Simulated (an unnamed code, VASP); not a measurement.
# Cross-check of CdSe (Cadmoselite) between VASP and the unnamed code, part 2 of 3

Wanted: the spread between two codes on one cell, functional and k mesh.

VASP 6.6.1 and the unnamed code.

So far: Set-up; the unnamed code: band structure, HSE06.

**3. VASP: band structure, HSE06**

Level of this step: HSE06; plane waves and PAW (Cd, Se) (VASP).

The same cell, functional, mesh and smearing now go to VASP, with its own data sets and cutoff.

Lines of VASP's logs that name or quote its potential files are left out.

Contents of INCAR:

```
SYSTEM = CdSe
PREC = Accurate
ENCUT = 400
EDIFF = 1E-06
NELM = 100
ISMEAR = 0
SIGMA = 0.02
LREAL = .FALSE.
ALGO = Normal
LHFCALC = .TRUE.
AEXX = 0.25
GGA = PE
HFSCREEN = 0.2
LASPH = .TRUE.
NBANDS = 24
PRECFOCK = Fast
LORBIT = 11
LWAVE = .FALSE.
LCHARG = .FALSE.
KPAR = 4
```

Contents of POSCAR:

```
CdSe
1.0
    4.2990000000      0.0000000000      0.0000000000
   -2.1495000000      3.7230432109      0.0000000000
    0.0000000000      0.0000000000      7.0100000000
Cd Se
2 2
Direct
    0.3333333333      0.6666666667      0.0000000000
    0.6666666667      0.3333333333      0.5000000000
    0.3333333333      0.6666666667      0.3767900000
    0.6666666667      0.3333333333      0.8767900000
```

Contents of KPOINTS:

```
Automatic mesh
0
Gamma
4 4 2
0 0 0
```

Contents of KPOINTS_OPT:

```
Line mode
6
Line-mode
Reciprocal
  0.00000000   0.00000000   0.00000000 GAMMA
  0.50000000   0.00000000   0.00000000 M

  0.50000000   0.00000000   0.00000000 M
  0.33333333   0.33333333   0.00000000 K

  0.33333333   0.33333333   0.00000000 K
  0.00000000   0.00000000   0.00000000 GAMMA

  0.00000000   0.00000000   0.00000000 GAMMA
  0.00000000   0.00000000   0.50000000 A

  0.00000000   0.00000000   0.50000000 A
  0.50000000   0.00000000   0.50000000 L

  0.50000000   0.00000000   0.50000000 L
  0.33333333   0.33333333   0.50000000 H

  0.33333333   0.33333333   0.50000000 H
  0.00000000   0.00000000   0.50000000 A

  0.50000000   0.00000000   0.50000000 L
  0.50000000   0.00000000   0.00000000 M

  0.33333333   0.33333333   0.00000000 K
  0.33333333   0.33333333   0.50000000 H
```

The projector-augmented-wave data sets are Cd and Se (PBE family, release 64).

Command:

```
$ mpirun -np 8 vasp_std
```

Numbers of over 12 decimals in the logs are rounded to 6 here.

The program printed:

```text
[banner, memory and clock lines left out]
running    8 mpi-ranks, on    1 nodes
 distrk:  each k-point on    2 cores,    4 groups
 distr:  one band on    1 cores,    2 groups

 POSCAR found type information on POSCAR CdSe
 POSCAR found :  2 types and       4 ions
|                                                                             |
|           W    W    AA    RRRRR   N    N  II  N    N   GGGG   !!!           |
|           W    W   A  A   R    R  NN   N  II  NN   N  G    G  !!!           |
|           W    W  A    A  R    R  N N  N  II  N N  N  G       !!!           |
|           W WW W  AAAAAA  RRRRR   N  N N  II  N  N N  G  GGG   !            |
|           WW  WW  A    A  R   R   N   NN  II  N   NN  G    G                |
|           W    W  A    A  R    R  N    N  II  N    N   GGGG   !!!           |
|                                                                             |
|     For optimal performance we recommend to set                             |
|       NCORE = 2 up to number-of-cores-per-socket                            |
|     NCORE specifies how many cores store one orbital (NPAR=cpu/NCORE).      |
|     This setting can greatly improve the performance of VASP for DFT.       |
|     The default, NCORE=1 might be grossly inefficient on modern             |
|     multi-core architectures or massively parallel machines. Do your        |
|     Unfortunately you need to use the default for GW and RPA                |
|     calculations (for HF NCORE is supported but not extensively tested      |
|     yet).                                                                   |
|                                                                             |

 LDA part: xc-table for (Slater+PW92), standard interpolation
 found WAVECAR, reading the header
 POSCAR, INCAR and KPOINTS ok, starting setup
 FFT: planning ... GRIDC
 FFT: planning ... GRID_SOFT
 FFT: planning ... GRID
 reading WAVECAR
 the WAVECAR file was read successfully
 initial charge from wavefunction
 entering main loop
       N       E                     dE             d eps       ncg     rms          rms(c)
DAV:   1    -0.136595533028E+02   -0.13660E+02   -0.10045E+00   392   0.797E+00    0.295E+00
DAV:   2    -0.136692688459E+02   -0.97155E-02   -0.84353E-02   432   0.306E+00    0.178E+00
DAV:   3    -0.136665474737E+02    0.27214E-02   -0.62899E-03   440   0.814E-01    0.109E+00
DAV:   4    -0.136658285853E+02    0.71889E-03   -0.89531E-04   440   0.246E-01    0.645E-01
DAV:   5    -0.136656435840E+02    0.18500E-03   -0.20043E-04   440   0.910E-02    0.377E-01
DAV:   6    -0.136655885273E+02    0.55057E-04   -0.35812E-05   440   0.412E-02    0.218E-01
DAV:   7    -0.136655686201E+02    0.19907E-04   -0.69359E-06   440   0.199E-02    0.125E-01
DAV:   8    -0.136655620699E+02    0.65503E-05   -0.29228E-06   408   0.122E-02    0.714E-02
DAV:   9    -0.136655601610E+02    0.19088E-05   -0.12049E-06   360   0.753E-03    0.408E-02
DAV:  10    -0.136655597001E+02    0.46097E-06   -0.46144E-07   264   0.475E-03
   1 F= -.13665560E+02 E0= -.13665560E+02  d E =-.530727E-14
 Start KPOINTS_OPT (optional k-point list driver)
k-point batch [1-8\54]
       N       E                     dE             ncg
DAV:   1     0.307396857310E+03   -0.42693E+04      384
DAV:   2    -0.178704701673E+04   -0.20944E+04      424
DAV:   3    -0.192917412749E+04   -0.14213E+03      440
DAV:   4    -0.193274101644E+04   -0.35669E+01      456
DAV:   5    -0.193277321690E+04   -0.32200E-01      464
DAV:   6    -0.193277353102E+04   -0.31412E-03      448
DAV:   7    -0.193277353568E+04   -0.46589E-05      392
DAV:   8    -0.193277353579E+04   -0.10757E-06      312
[...]
k-point batch [49-54\54]
       N       E                     dE             ncg
DAV:   1     0.196065047841E+04   -0.58614E+04      288
DAV:   2     0.428421950727E+03   -0.15322E+04      312
DAV:   3     0.336046082043E+03   -0.92376E+02      352
DAV:   4     0.334433223490E+03   -0.16129E+01      352
DAV:   5     0.334421646365E+03   -0.11577E-01      336
DAV:   6     0.334421560326E+03   -0.86039E-04      328
DAV:   7     0.334421559571E+03   -0.75487E-06      240
```

Hardware: 8 MPI ranks of AMD EPYC 7R43 (Zen 3), shared host.

Parts of OUTCAR (step 3):

```text
ion  position               nearest neighbor table
   1  0.333  0.667  0.000-   4 2.63   4 2.63   4 2.63   3 2.64
   2  0.667  0.333  0.500-   3 2.63   3 2.63   3 2.63   4 2.64
   3  0.333  0.667  0.377-   2 2.63   2 2.63   2 2.63   1 2.64
   4  0.667  0.333  0.877-   1 2.63   1 2.63   1 2.63   2 2.64

  LATTYP: Found a hexagonal cell.
 ALAT       =     4.2990000000
 C/A-ratio  =     1.6306117702

 Subroutine GETGRP returns: Found 12 space group operations
 (whereof  6 operations were pure point group operations)

The static configuration has the point symmetry C_3v.
 The point group associated with its full space group is C_6v.

 Found      8 irreducible k-points:

   k-points           NKPTS =      8   k-points in BZ     NKDIM =     32   number of bands    NBANDS=     24

   dimension x,y,z NGX =    28 NGY =   28 NGZ =   48
   dimension x,y,z NGXF=    56 NGYF=   56 NGZF=   96

   ENCUT  =  400.0 eV  29.40 Ry    5.42 a.u.   7.01  7.01 11.43*2*pi/ulx,y,z

   NELECT =      36.0000    total number of electrons

 k-points in reciprocal lattice and weights: Automatic mesh
   0.00000000  0.00000000  0.00000000       0.031
   0.25000000  0.00000000  0.00000000       0.188
   0.50000000  0.00000000  0.00000000       0.094
   0.25000000  0.25000000  0.00000000       0.188
   0.00000000  0.00000000  0.50000000       0.031
   0.25000000  0.00000000  0.50000000       0.188
   0.50000000  0.00000000  0.50000000       0.094
   0.25000000  0.25000000  0.50000000       0.188

  exchange ACFDT corr.  =         0.00000000  see jH, gK, PRB 81, 115126

 average (electrostatic) potential at core
       1 -33.5161       2 -33.5161       3 -52.6791       4 -52.6791

 E-fermi :   0.4616

 k-point     1 :       0.0000    0.0000    0.0000
  band No.  band energies     occupation
    ...
     14      -0.4618      2.00000
     15      -0.4618      2.00000
     16       0.3233      2.00000
     17       0.3604      2.00000
     18       0.3604      2.00000
     19       2.0164      0.00000
     20       3.5646      0.00000
     21       7.2801      0.00000
     22       7.2801      0.00000
     23       7.5905      0.00000
    ...

 k-point     2 :       0.2500    0.0000    0.0000
  band No.  band energies     occupation
    ...
     14      -2.3050      2.00000
     15      -1.8492      2.00000
     16      -1.1066      2.00000
     17      -0.1739      2.00000
     18      -0.0590      2.00000
     19       3.9559      0.00000
     20       4.8613      0.00000
     21       6.5557      0.00000
     22       7.3242      0.00000
     23       7.9137      0.00000
    ...

 k-point     3 :       0.5000    0.0000    0.0000
  band No.  band energies     occupation
    ...
     14      -3.5105      2.00000
     15      -2.4802      2.00000
     16      -1.6387      2.00000
     17      -1.0482      2.00000
     18      -0.4623      2.00000
     19       4.6324      0.00000
     20       4.6375      0.00000
     21       6.0381      0.00000
     22       7.7224      0.00000
     23       7.8847      0.00000
    ...

  energy-cutoff  :      400.00
  volume of cell :      112.20
      direct lattice vectors                 reciprocal lattice vectors
     4.299000000  0.000000000  0.000000000     0.232612235  0.134298737  0.000000000
    -2.149500000  3.723043211  0.000000000     0.000000000  0.268597473  0.000000000
     0.000000000  0.000000000  7.010000000     0.000000000  0.000000000  0.142653352

 POSITION                                       TOTAL-FORCE (eV/Angst)
 -----------------------------------------------------------------------------------
     -0.00000      2.48203      0.00000        -0.000000      0.000000      0.045130
      2.14950      1.24101      3.50500         0.000000     -0.000000      0.045130
     -0.00000      2.48203      2.64130         0.000000     -0.000000     -0.045130
      2.14950      1.24101      6.14630        -0.000000      0.000000     -0.045130
 -----------------------------------------------------------------------------------
    total drift:                                0.000022      0.000007     -0.000224

  FREE ENERGIE OF THE ION-ELECTRON SYSTEM (eV)
  ---------------------------------------------------
  free  energy   TOTEN  =       -13.6655597001 eV

  energy  without entropy=      -13.6655597001  energy(sigma->0) =      -13.66555970

 total charge
# of ion       s       p       d       tot
------------------------------------------
    1        0.413   0.312   9.595  10.320
    2        0.413   0.312   9.595  10.320
    3        1.447   2.468   0.020   3.936
    4        1.447   2.468   0.020   3.936
--------------------------------------------------
tot          3.720   5.562  19.230  28.512

[... 3 further parts left out ...]
```

**4. Differences**

Known differences besides the PAW data sets themselves: exact exchange at q = 0 is treated differently, which shows on coarse meshes; VASP keeps PBE cores, the unnamed code makes them for the functional; the data sets hold 72 valence electrons in the unnamed code (default PAW (the set named soft_2) files) and 36 in VASP; the cutoff is 420 eV in the unnamed code and 400 eV in VASP; VASP takes a coarser grid for exact exchange (PRECFOCK = Fast). Total energies have different zeros and are not compared.

Both answers:

| quantity | unnamed code | VASP | difference |
| --- | --- | --- | --- |
| gap over the path points (eV) | 1.654 | 1.656 | -0.002 |

Forces (eV/Å; atoms numbered as in POSCAR):

| atom | unnamed code x, y, z | VASP x, y, z |
| --- | --- | --- |
| Cd1 | 0.000, 0.000, 0.044 | 0.000, 0.000, 0.045 |
| Cd2 | 0.000, 0.000, 0.044 | 0.000, 0.000, 0.045 |
| Se3 | 0.000, 0.000, -0.044 | 0.000, 0.000, -0.045 |
| Se4 | 0.000, 0.000, -0.044 | 0.000, 0.000, -0.045 |

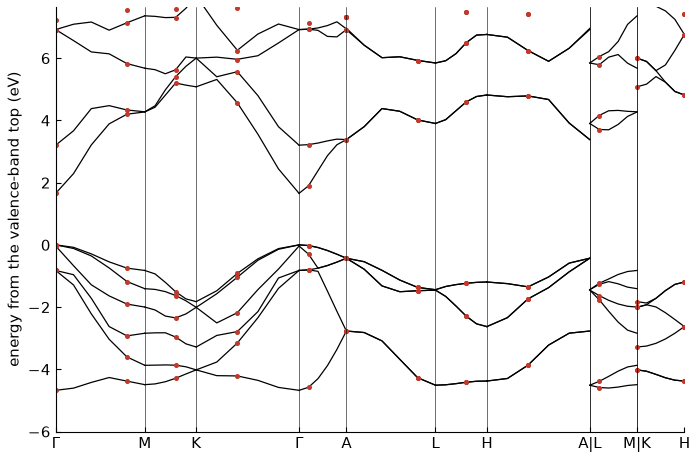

Bands from VASP (lines) and levels from the unnamed code (dots). Dots without a line are higher empty bands that the VASP plot leaves out.

Levels at points of the path, from each program's valence-band top (eV; 4 filled, then empty):

| k (reciprocal lattice) | unnamed code | VASP |
| --- | --- | --- |
| 0.000 0.000 0.000 | -0.82 -0.04 0.00 0.00 1.65 3.20 6.92 | -0.82 -0.04 0.00 0.00 1.66 3.20 6.92 |
| 0.400 0.000 0.000 | -2.93 -1.91 -1.18 -0.75 4.19 4.33 5.82 | -2.92 -1.90 -1.18 -0.75 4.20 4.34 5.83 |
| 0.400 0.200 0.000 | -2.96 -2.35 -1.63 -1.51 5.19 5.40 5.62 | -2.96 -2.35 -1.63 -1.51 5.20 5.41 5.63 |
| 0.200 0.200 0.000 | -2.79 -2.18 -1.04 -0.92 4.56 5.56 5.96 | -2.79 -2.18 -1.04 -0.92 4.57 5.57 5.96 |
| 0.000 0.000 0.100 | -0.80 -0.30 -0.02 -0.02 1.90 3.22 6.93 | -0.80 -0.30 -0.02 -0.02 1.90 3.22 6.93 |
| 0.000 0.000 0.500 | -0.43 -0.43 -0.43 -0.43 3.38 3.38 6.90 | -0.43 -0.43 -0.43 -0.43 3.38 3.38 6.92 |
| 0.400 0.000 0.500 | -1.48 -1.48 -1.37 -1.37 4.01 4.01 5.92 | -1.48 -1.48 -1.37 -1.37 4.02 4.02 5.93 |
| 0.400 0.200 0.500 | -2.29 -2.29 -1.24 -1.24 4.59 4.59 6.49 | -2.29 -2.29 -1.24 -1.24 4.60 4.60 6.50 |
| 0.200 0.200 0.500 | -1.74 -1.74 -1.35 -1.35 4.78 4.78 6.24 | -1.74 -1.74 -1.35 -1.35 4.79 4.79 6.25 |
| 0.500 0.000 0.400 | -1.76 -1.63 -1.27 -1.24 3.70 4.16 5.78 | -1.76 -1.63 -1.27 -1.24 3.71 4.16 5.79 |

The forces differ by 0.9 meV/Å r.m.s., which is 3.5 % of the r.m.s. force of 0.03 eV/Å (both taken over all components). Among the levels compared (up to four filled and three empty ones at each point), filled levels agree within 2 meV and empty ones within 21 meV.

**5. VASP: band structure, HSE03**

The same path points are solved in both programs, so levels can be compared one by one.

Edit INCAR of step 3 so:

```diff
@@ -12,3 +12,3 @@
 GGA = PE
-HFSCREEN = 0.2
+HFSCREEN = 0.3
 LASPH = .TRUE.
```

POSCAR is that of step 3.

KPOINTS is that of step 3.

KPOINTS_OPT is that of step 3.

Command:

```
$ mpirun -np 8 vasp_std
```

The program printed:

```text
[banner, memory and clock lines left out]
running    8 mpi-ranks, on    1 nodes
[...]
[... a notice as in an earlier step ...]

 LDA part: xc-table for (Slater+PW92), standard interpolation
 found WAVECAR, reading the header
 POSCAR, INCAR and KPOINTS ok, starting setup
[...]
reading WAVECAR
 the WAVECAR file was read successfully
 initial charge from wavefunction
 entering main loop
       N       E                     dE             d eps       ncg     rms          rms(c)
DAV:   1    -0.131998111344E+02   -0.13200E+02   -0.94173E-01   384   0.782E+00    0.287E+00
DAV:   2    -0.132052210288E+02   -0.54099E-02   -0.79238E-02   432   0.309E+00    0.170E+00
DAV:   3    -0.132027601210E+02    0.24609E-02   -0.59572E-03   448   0.796E-01    0.104E+00
DAV:   4    -0.132021619216E+02    0.59820E-03   -0.76307E-04   440   0.228E-01    0.615E-01
DAV:   6    -0.132019498019E+02    0.50247E-04   -0.26634E-05   440   0.360E-02    0.207E-01
DAV:   7    -0.132019321215E+02    0.17680E-04   -0.57699E-06   440   0.180E-02    0.118E-01
[...]
DAV:   9    -0.132019246132E+02    0.16621E-05   -0.10427E-06   304   0.710E-03    0.386E-02
DAV:  10    -0.132019242168E+02    0.39643E-06   -0.39555E-07   272   0.443E-03
   1 F= -.13201924E+02 E0= -.13201924E+02  d E =-.110486E-22
 Start KPOINTS_OPT (optional k-point list driver)
k-point batch [1-8\54]
       N       E                     dE             ncg
DAV:   1     0.325922317233E+03   -0.42507E+04      384
DAV:   2    -0.173690797422E+04   -0.20628E+04      424
DAV:   3    -0.187687602803E+04   -0.13997E+03      440
DAV:   4    -0.188046299531E+04   -0.35870E+01      456
DAV:   5    -0.188049556821E+04   -0.32573E-01      488
DAV:   6    -0.188049589335E+04   -0.32515E-03      448
DAV:   7    -0.188049589838E+04   -0.50309E-05      392
DAV:   8    -0.188049589850E+04   -0.11987E-06      312
[...]
k-point batch [49-54\54]
       N       E                     dE             ncg
DAV:   1     0.197758318582E+04   -0.58444E+04      288
DAV:   2     0.467536178413E+03   -0.15100E+04      312
DAV:   3     0.376034942694E+03   -0.91501E+02      352
DAV:   4     0.374409257492E+03   -0.16257E+01      352
DAV:   5     0.374397645938E+03   -0.11612E-01      336
DAV:   6     0.374397560340E+03   -0.85599E-04      328
DAV:   7     0.374397559598E+03   -0.74189E-06      240
```

[end of part 2 of 3]

[Lines on the potential files, build, host, timing and source positions are cut from VASP's logs without a mark.]

[Logs are printed without paths, hosts, clocks, repeated set-up lines and the standing remarks that a program may print on its own settings, such as how far it seeks lower states.]

[Hosts, paths, dates, database ids (printed as entryN), source tags and the programs' standing remarks are cut or masked in the printed files.]
